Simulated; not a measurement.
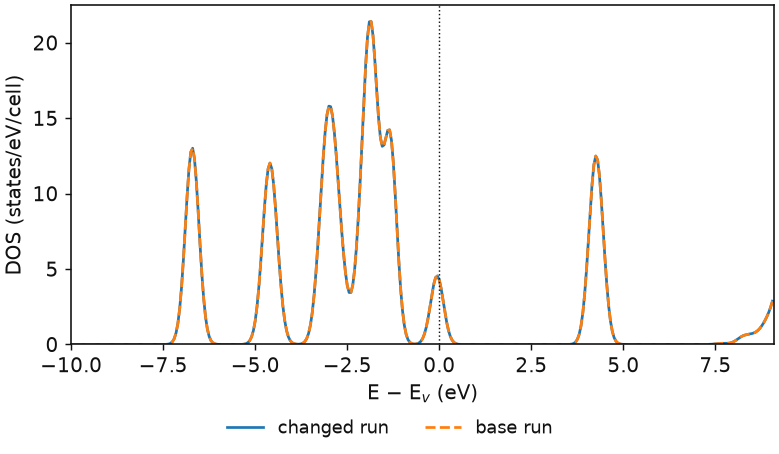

Densities of states of two runs on CsBrF6, space group R-3 (No. 148), 8 atoms in the cell, each from its own valence-band top, built from the levels of each run's k mesh with Gaussians 0.4 eV wide, which blur the band edges.

Base run: DFT with PBEsol, PAW plane waves, no spin polarisation, 4×4×4 k mesh, 420 eV cutoff.

The second run changes scf.initial_density.chi_scale from the default to 0.1.

What does the change do to the electronic structure?

Answer. Almost nothing at this scale: the two curves lie nearly on top of each other. Both runs have a gap of 4.09 eV on their mesh. The free energy is unchanged within 0.1 meV an atom.

Time and hardware: of two timed runs behind this (inputs of 8 atoms), the shorter needed 5.1 s of wall time and the longer 8.8 s, on one thread of Arm Neoverse V1. The hosts were shared, and the program was a development build.
